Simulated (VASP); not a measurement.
# Electronic density of states of CaB₆

CaB₆ (space group Pm3̄m, No. 221), with a = 4.091 Å. An LDA calculation by VASP (8 × 8 × 8 k-points). The cell was relaxed with LDA. Zero is the Fermi level.

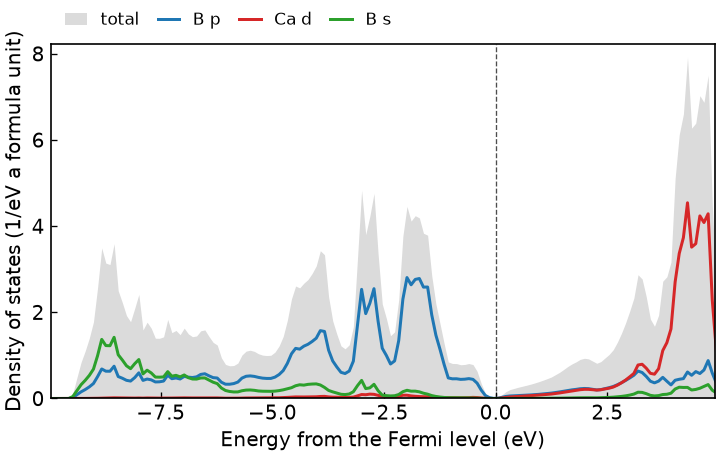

At the Fermi level there are 1.9 × 10⁻⁵ states per eV and formula unit. The Fermi level lies in a dip, since the 2 eV below it average 1.8. From about −9.5 eV up to zero the filled states follow one another without a break and hold 18 electrons a formula unit; taken together they are mainly B p (about 45 %). The run's other 10 electrons a formula unit lie deeper. The curves by orbital and the shares of the total count only what lies inside spheres round the atoms; the rest lies between them.

The run (VASP, SCF and DOS, LDA, CaB6, 7 atoms, k-mesh 8×8×8, cutoff 420 eV) took 10 s on 4 MPI ranks of Intel Xeon Platinum 8488C (Sapphire Rapids), shared host.
